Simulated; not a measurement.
# Charge state 0 of Al_Mg in MgAl2C2 (P-3m1), part 2 of 2

Wanted: the geometry of Al_Mg at charge 0 in MgAl2C2 (P-3m1), and the states that it brings. We take a cell of 90 host atoms with 1 Mg taken out and 1 Al put in.

Plane-wave PAW DFT, r2SCAN; relaxation and single points of a defect supercell.

So far: The starting structure; Geometry, r2SCAN.

### Step 2. Geometry, r2SCAN (continued)

Level of this step: plane-wave PAW DFT, r2SCAN; relaxation of all atoms of a defect supercell.

Step by step:

| step | energy less that of the first step (eV) | largest force component (eV/Å) |
| --- | --- | --- |
| 1 | 0.0000 | 2.8810 |
| 2 | -3.2643 | 1.5684 |
| 3 | -4.3310 | 0.1306 |
| 4 | -4.3477 | 0.0815 |
| 5 | -4.3524 | 0.0486 |
| 6 | -4.3039 | 0.3763 |
| 7 | -4.3524 | 0.1222 |
| 8 | -4.3542 | 0.0177 |
| 9 | -4.3542 | 0.0177 |

Relaxation step 6 was tried and not accepted.

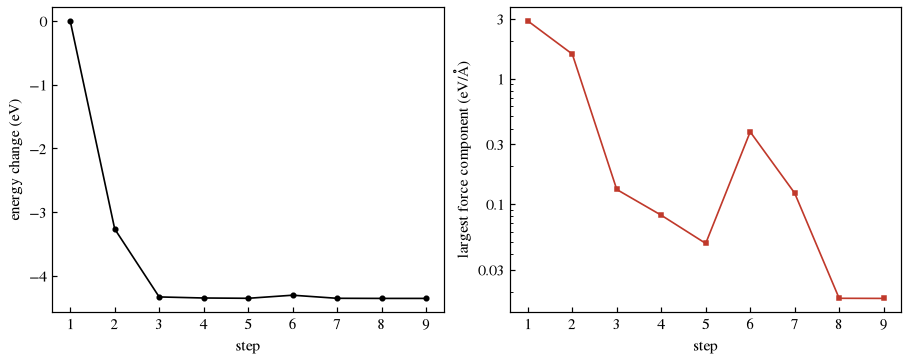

Energy and largest force along the relaxation.

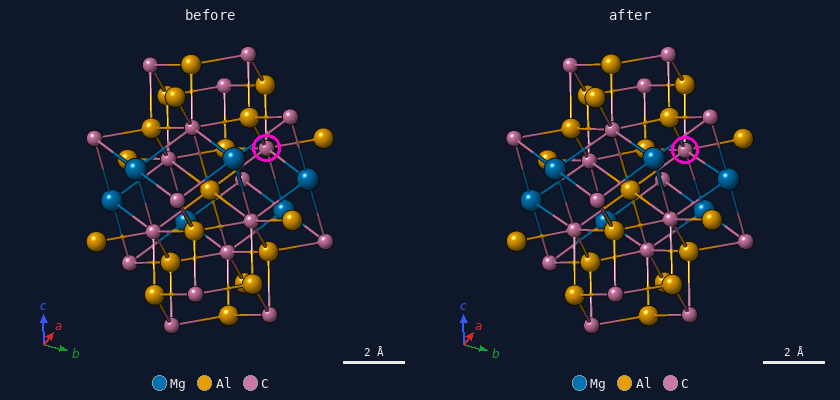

Before and after: the atoms that start within 5 Å of the centre. C89, which moves most, is ringed if it is among them.

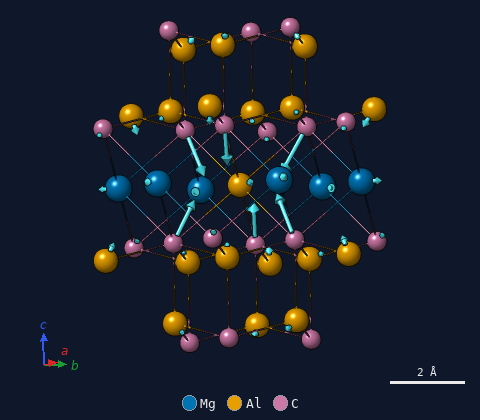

Displacements in the relaxation from the typed sites near the centre, exaggerated, the mean shift taken out; the longest in the cell stands for 0.09 Å.

The atoms that moved most (Å, from the sites as typed, ahead of the random displacement, the mean shift of all atoms taken out):

| atom | dx | dy | dz | length |
| --- | --- | --- | --- | --- |
| C89 | 0.005 | -0.047 | -0.076 | 0.089 |
| C85 | -0.041 | -0.016 | 0.077 | 0.089 |
| C49 | 0.040 | 0.018 | -0.077 | 0.089 |
| C45 | -0.005 | 0.039 | 0.069 | 0.080 |
| C55 | 0.030 | -0.012 | 0.068 | 0.075 |
| C79 | -0.025 | 0.012 | -0.062 | 0.068 |
| C54 | 0.010 | -0.008 | 0.022 | 0.026 |
| C80 | -0.009 | 0.007 | -0.023 | 0.025 |

The largest force component ends at 0.0177 eV/Å, within the tolerance of 0.02 eV/Å. The energy fell by 4.35 eV, counted from the randomly displaced start.

Neighbours of Al86 at the end:

| atom | distance (Å) |
| --- | --- |
| C89 | 2.401 |
| C85 | 2.415 |
| C49 | 2.415 |
| C55 | 2.423 |
| C45 | 2.436 |
| C79 | 2.444 |
| Al57 | 2.801 |
| Al83 | 2.809 |
| Al87 | 2.809 |
| Al43 | 2.814 |
| Al73 | 2.815 |
| Al47 | 2.820 |

### Step 3. Levels and charges at this geometry

This run also reports how far each state near the gap is spread, and the spin density at the nuclei.

The input, q0_M1.point/input.yaml:

```yaml
crystal:
  checkpoint: "../q0_M1.relax.run"
  host: checkpoint
basis:
  ecutwfc: 500
  xc_grid: 2
hamiltonian:
  xc: r2scan
kpoints:
  mp_grid: { grid: [1, 1, 1], shift: [0.25, 0.25, 0.25] }
magnetization:
  spin_polarized: true
  initial_magnetization: 1
  spin_locking: { lock_magnetization: hard }
scf:
  occupations: { method: fixed }
  max_iter: 100
output:
  forces: true
  eigenvalues: true
  charged_corrections:
    epsilon: [7.68, 7.68, 8.94]
    static_epsilon: [16.33, 16.33, 31.71]
    defect_position: [0.666667, 0.666667, 0.5]
  eigenstates: { localisation: true }
  populations: true
  efg: {}
  band_densities: [{ bands: [v1, v1] }, { bands: [c1, c1] }]
  write_density: true
  write_potential: true
  volumetric_format: npy
checkpoint:
  read: "../q0_M1.relax.run"
  write: "../q0_M1.point.run"
  compress: false
  write_wavefunctions: false
  write_every: 100000
```

Started as:

```console
dft run input.yaml --threads 4 --pin off --max-ram 6594MiB --backend cpu --events-out ev --progress --plain --runs-dir out
```

Numbers of over 12 decimals in the logs are rounded to 6 here.

What it wrote:

```text
[...]
crystal.checkpoint: the structure is that of <dir>, a `relax` run, at its step 9: its result, under r2scan at a charge of 0 e; 90 atoms read, 0 with a starting moment; crystal.structure_sha256 for this input is
[...]
Crystal: 90 atoms, lattice volume = 1025.693 Å³
Basis set: ecut = 500 eV, 25975 PW (Γ), exchange–correlation on 150×150×180 points (8 copies of the dense FFT grid, shifted against one another)
Bands: 303, of which v1, the nominal top of the filled ones, is band 213 counted from 1 (212 counted from 0)
Symmetry: 1 space group operations
[...]
k-points: 1
[...]
Stability of the state it starts from, as read at its close in the collinear treatment: not read, because the mixer in use, unlike msr1, does not test its closes by its own steps (another_mixer); its run was given moments
Starting moments: Σ|m| = 1 μB on 90 of 90 sites; this step starts from the density that it was given
[...]
SCF iter   1: F=—  HF=-61820.726394 eV  |F-HF|=—  |Δ(HF+E_count)|=         —  Δρ=3.24e-7 (↑3.06e-7 ↓3.24e-7)  dr2=4.60e-9  dr2_τ=1.17e-11  dr2_m=1.46e-11  M=1.000 μB ∫|m|=1.188 μB  β_m=1.20  ethr=3.43e-12  ⟨swp⟩=3.0  Hψ=1424  notcnv=0
[...]
SCF iter   2: F=-61820.726394 eV  HF=-61820.726394 eV  |F-HF|=2.09e-9  |Δ(HF+E_count)|=   1.48e-9  Δρ=2.50e-7 (↑2.46e-7 ↓2.50e-7)  dr2=2.79e-9  dr2_τ=6.21e-12  dr2_m=1.63e-12  M=1.000 μB ∫|m|=1.188 μB  ethr=1.08e-12  ⟨swp⟩=5.0  Hψ=2158  notcnv=0
SCF 1 converged in 2 iterations: F = -61820.726394 eV  dr2 = 2.79e-9
[...]
this state was not tested for a lower state beside it, because the mixer in use, unlike msr1, does not test its closes by its own steps (another_mixer; see scf.mixing.algorithm and scf.lower_state_search)
SCF converged after 2 iterations
Magnetization: 1.0000 μB (213.0000 up, 212.0000 down)
Absolute magnetization: 1.1928 μB (∫|ρ↑−ρ↓|, with the PAW one-centre terms)
[...]
Per-site moments (μB) at R_I (Å): [(0.00289044, 1.021961), (0.00218269, 0.825829), (0.00208997, 0.825920), [... 87 left out ...]
Free energy (F): -61820.726394 eV
[...]
Internal energy: -61820.726394 eV  (E = F + TS)
E sigma→0 (E₀):  -61820.726394 eV
Fermi energy:    10.899124 (↑ 10.899124, ↓ 8.324650) eV
[...]
--- Forces (eV/Å), atoms counted from 1 ---
  atom   1  Mg     0.00060590     0.00336248    -0.00402126
  atom   2  Al    -0.00690749     0.00667186     0.00355332
  [... 42 atoms left out ...]
  atom  45  C     -0.00552024     0.01292571    -0.00333987
  [... 1 atom left out ...]
  atom  47  Al     0.00437962     0.00380661    -0.00602361
  [... 1 atom left out ...]
  atom  49  C      0.00577249    -0.00629807     0.00002727
  [... 5 atoms left out ...]
  atom  55  C     -0.00847482     0.01041474    -0.00822160
  [... 17 atoms left out ...]
  atom  73  Al     0.00622715    -0.01197208     0.00258143
  [... 5 atoms left out ...]
  atom  79  C     -0.00270694    -0.00538516    -0.00290679
  [... 5 atoms left out ...]
  atom  85  C     -0.00839421     0.00905292    -0.00269691
  atom  86  Al     0.00224019    -0.00431780     0.00077933
  atom  87  Al    -0.00081548     0.00500709    -0.00732650
  [... 1 atom left out ...]
  atom  89  C      0.00443946    -0.00015063     0.00193332
  [... 1 atom left out ...]
  max |Σ_I F_I| component: 2.18e-2 eV/Å
--- PAW observables at the nuclei: V_zz in 10²¹ V/m², potentials from the cell's mean, atoms counted from 1 ---
  [... 88 lines on atoms farther from the defect left out ...]
  atom  45  C  V_zz =    +1.246617   η = 0.6815   by run symmetry: allowed
            electrostatic potential = -416.778606 V   contact ρ = 865.556599 e/Å³   contact ρ_s (e/Å³): all electrons +0.102869, valence +0.092847
  [... 2 lines on atoms farther from the defect left out ...]
  atom  47  Al V_zz =    +2.249117   η = 0.2607   by run symmetry: allowed
[...]
atom  49  C  V_zz =    +1.264283   η = 0.6538   by run symmetry: allowed
[...]
atom  55  C  V_zz =    +1.135699   η = 0.0397   by run symmetry: allowed
[...]
atom  73  Al V_zz =    +2.274517   η = 0.4525   by run symmetry: allowed
[...]
atom  79  C  V_zz =    +1.125868   η = 0.0484   by run symmetry: allowed
[...]
atom  85  C  V_zz =    +1.263122   η = 0.6481   by run symmetry: allowed
[...]
atom  86  Al V_zz =    -0.425165   η = 0.3269   by run symmetry: allowed
[...]
atom  87  Al V_zz =    +2.232789   η = 0.2456   by run symmetry: allowed
[...]
atom  89  C  V_zz =    +1.244306   η = 0.6767   by run symmetry: allowed
[...]
--- Band table (eV) ---
[...]
--- Löwdin populations: 90 sites ---
  site symbol       q [e]    m [muB]
     0     Mg      8.3633     0.0029
     1     Al      2.3433     0.0179
  [... 42 atoms left out ...]
    44      C      5.2658     0.0014
  [... 1 atom left out ...]
    46     Al      2.2616     0.0152
  [... 1 atom left out ...]
    48      C      5.2641     0.0004
  [... 5 atoms left out ...]
    54      C      5.2687     0.0048
  [... 17 atoms left out ...]
    72     Al      2.2612     0.0189
  [... 5 atoms left out ...]
    78      C      5.2698     0.0056
  [... 5 atoms left out ...]
    84      C      5.2640    -0.0002
    85     Al      2.2002     0.0321
    86     Al      2.2615     0.0159
  [... 1 atom left out ...]
    88      C      5.2644     0.0021
  [... 1 atom left out ...]
  spilling = 0.010111 (of n_electrons = 425.000000)
--- Band densities, each state counted as filled ---
  window                                       electrons  max residual (eV)  cut levels
  bands: [v1, v1]                    1.000000 + 1.000000             4.8e-6           0
  bands: [c1, c1]                    1.000000 + 1.000000             4.9e-6           0
```

It took 67 s on 4 threads of Arm Neoverse V2, shared host; peak memory 3.9 GiB.

States next to the filling edge at the first k-point, on the run's own zero (eigenstates.tsv). The participation number counts the atoms that a state is spread over, of 90; bands count from 0.

| spin | band | energy (eV) | occupation | participation | largest share on | share |
| --- | --- | --- | --- | --- | --- | --- |
| down | 206 | 7.740 | 1.00 | 55.6 | C59 | 0.03 |
| down | 207 | 7.842 | 1.00 | 56.5 | C10 | 0.03 |
| down | 208 | 8.031 | 1.00 | 55.6 | C10 | 0.03 |
| down | 209 | 8.226 | 1.00 | 52.6 | C84 | 0.03 |
| down | 210 | 8.287 | 1.00 | 45.3 | C30 | 0.04 |
| down | 211 | 8.325 | 1.00 | 47.1 | C9 | 0.04 |
| down | 212 | 10.998 | 0.00 | 85.1 | Al86 | 0.02 |
| down | 213 | 11.117 | 0.00 | 80.2 | Al86 | 0.04 |
| down | 214 | 11.405 | 0.00 | 83.3 | Al86 | 0.02 |
| down | 215 | 11.452 | 0.00 | 81.9 | Al86 | 0.03 |
| down | 216 | 11.557 | 0.00 | 80.4 | Al86 | 0.04 |
| up | 207 | 7.837 | 1.00 | 56.4 | C10 | 0.03 |
| up | 208 | 8.025 | 1.00 | 55.7 | C10 | 0.03 |
| up | 209 | 8.226 | 1.00 | 52.6 | C84 | 0.03 |
| up | 210 | 8.291 | 1.00 | 43.4 | C30 | 0.05 |
| up | 211 | 8.323 | 1.00 | 44.9 | C9 | 0.04 |
| up | 212 | 10.899 | 1.00 | 85.0 | Al86 | 0.02 |
| up | 213 | 11.047 | 0.00 | 80.7 | Al86 | 0.04 |
| up | 214 | 11.333 | 0.00 | 82.6 | Al86 | 0.02 |
| up | 215 | 11.386 | 0.00 | 82.7 | Al86 | 0.02 |
| up | 216 | 11.492 | 0.00 | 81.3 | Al86 | 0.04 |
| up | 217 | 11.687 | 0.00 | 35.8 | Al86 | 0.13 |

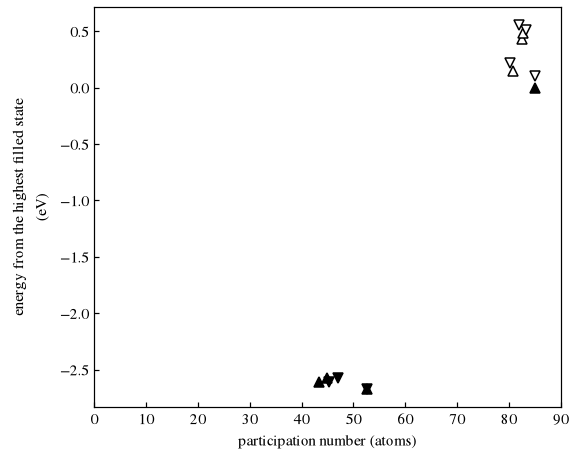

States next to the filling edge at the first k-point: energy against spread. Filled marks are occupied, open marks empty; triangles up and down are the spins.

Under r2SCAN at one point at (¼, ¼, ¼), the highest filled state is spin up, spread over 85 of 90 atoms, and the lowest empty one, 0.10 eV above it, is spin down, spread over 85 of 90 atoms.

Löwdin populations of the atoms near the centre, and their excess over far atoms of the same element, which can also hold differences between inequivalent host sites (the log counts sites from 0):

| atom | distance from the centre (Å) | electrons | excess |
| --- | --- | --- | --- |
| Al86 | 0.02 | 2.200 | -0.142 |
| C85 | 2.41 | 5.264 | -0.099 |
| C49 | 2.42 | 5.264 | -0.099 |
| C89 | 2.42 | 5.264 | -0.098 |
| C45 | 2.42 | 5.266 | -0.097 |
| C79 | 2.43 | 5.270 | -0.093 |
| C55 | 2.44 | 5.269 | -0.094 |
| Al73 | 2.80 | 2.261 | -0.081 |

The atoms' spheres hold 0.16 of the 1 μB, none over 0.02 μB.

Isotropic hyperfine couplings from the contact spin densities (Fermi contact term with core polarisation, no dipolar part), the largest:

| atom | isotope | distance from the centre (Å) | contact spin density (e/Å³) | A (MHz) |
| --- | --- | --- | --- | --- |
| Al86 | 27Al | 0.02 | 0.385 | 66.5 |
| C34 | 13C | 5.72 | 0.131 | 21.7 |
| C80 | 13C | 5.71 | 0.122 | 20.4 |
| C39 | 13C | 4.19 | 0.122 | 20.3 |
| C70 | 13C | 5.73 | 0.120 | 20.0 |
| C79 | 13C | 2.43 | 0.119 | 19.9 |
| C24 | 13C | 5.72 | 0.117 | 19.5 |
| C65 | 13C | 4.21 | 0.114 | 19.0 |
| C54 | 13C | 5.72 | 0.113 | 18.9 |
| C74 | 13C | 4.64 | 0.111 | 18.5 |

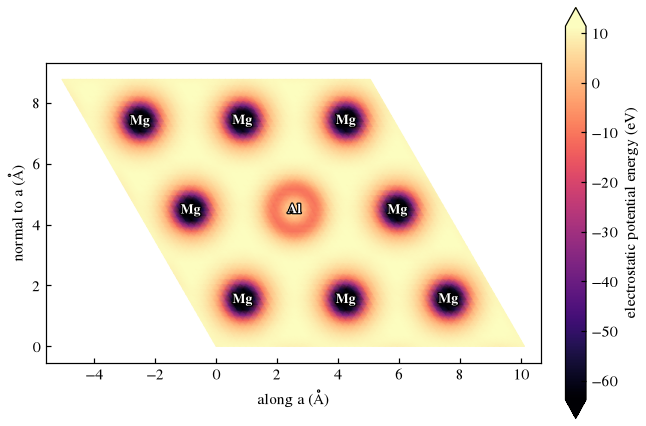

Electrostatic potential energy in the ab plane at fractional z = 0.500, through the centre, with atoms of Mg and Al within 0.45 Å of it. With pseudopotentials it is smooth inside the atoms' cores, unlike the true potential.

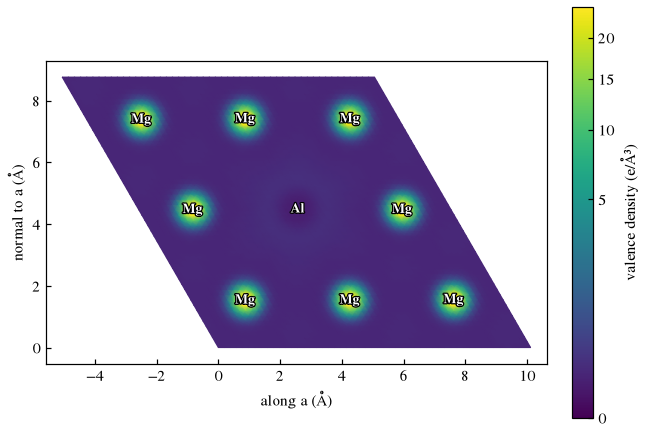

Valence density in the ab plane at fractional z = 0.500, through the centre, with atoms of Mg and Al within 0.45 Å of it. It is the smooth field of the valence electrons, not physical close to the nuclei. The colour scale is stretched toward low values.

From the caveats of place-levels on the r2SCAN run of this state at one point at (¼, ¼, ¼), each cut to its opening words:

- charge 0 (1 μB): a band-filling correction moves a carrier to the host's band edge, which changes its energy by -0.104 eV
- charge 0 (1 μB): its displacements don't fall off away from the defect: farther atoms stand 0.018 Å off the host's places
- charge 0 (1 μB): flagged: stability check not made

### Step 4. Results

| Item | Value |
| --- | --- |
| charge | 0 |
| total moment | 1.00 μB, locked in the input |
| energy gained in the first finished relaxation of this state as set up | 4.35 eV, from the randomly displaced start |
| largest displacement from the ideal sites | 0.09 Å |
| neighbours of Al86 | C 2.40, C 2.42, C 2.42, C 2.42, C 2.44, C 2.44 Å |
| move of Al86 off its site | 0.02 Å |
| highest filled state at the first k-point | spin up, spread over 85 of 90 atoms |
| lowest empty state at the first k-point | 0.10 eV above it, spin down, spread over 85 of 90 atoms |

At charge 0 the cell relaxes by 4.35 eV from its start (a figure that depends in part on that start) in its first finished relaxation; after the last one (r2SCAN) atoms stand up to 0.09 Å from the ideal sites; at the first k-point the highest filled state is spread over 85 of 90 atoms and the lowest empty one lies 0.10 eV above it. place-levels (r2SCAN) holds charge 0 at 1 μB, and puts (+1/0) at 2.17 eV (with band filling) above the valence top, with a gap of 2.13 eV. The energy fell by 4.354 eV from the randomly displaced start; against the sites as typed, C89 ends farthest off, by 0.09 Å, once the mean shift is taken out. Under r2SCAN at one point at (¼, ¼, ¼), the place-levels run that reads this state adds a band-filling term of -0.10 eV, which it does where it finds carriers beyond a band edge of the host. Under r2SCAN the spin or a carrier reads as spread out; as far as it is, those hyperfine couplings shrink as the cell grows and aren't those of a centre alone. Keep in mind: one k-point off the zone centre stands for the whole zone; r2SCAN makes the gap too small and tends to spread out bound carriers.

[Logs are printed without paths, hosts, clocks, repeated set-up lines and the standing remarks that a program may print on its own settings, such as how far it seeks lower states.]

[Hosts, paths, dates, database ids (printed as entryN), source tags and the programs' standing remarks are cut or masked in the printed files.]

[A defect's name tells the site on which it was built; relaxed atoms can leave that site.]

[For some hosts the program warned that the k-mesh of the response run may be too coarse for force constants and the static dielectric constant; such warnings are not shown here.]
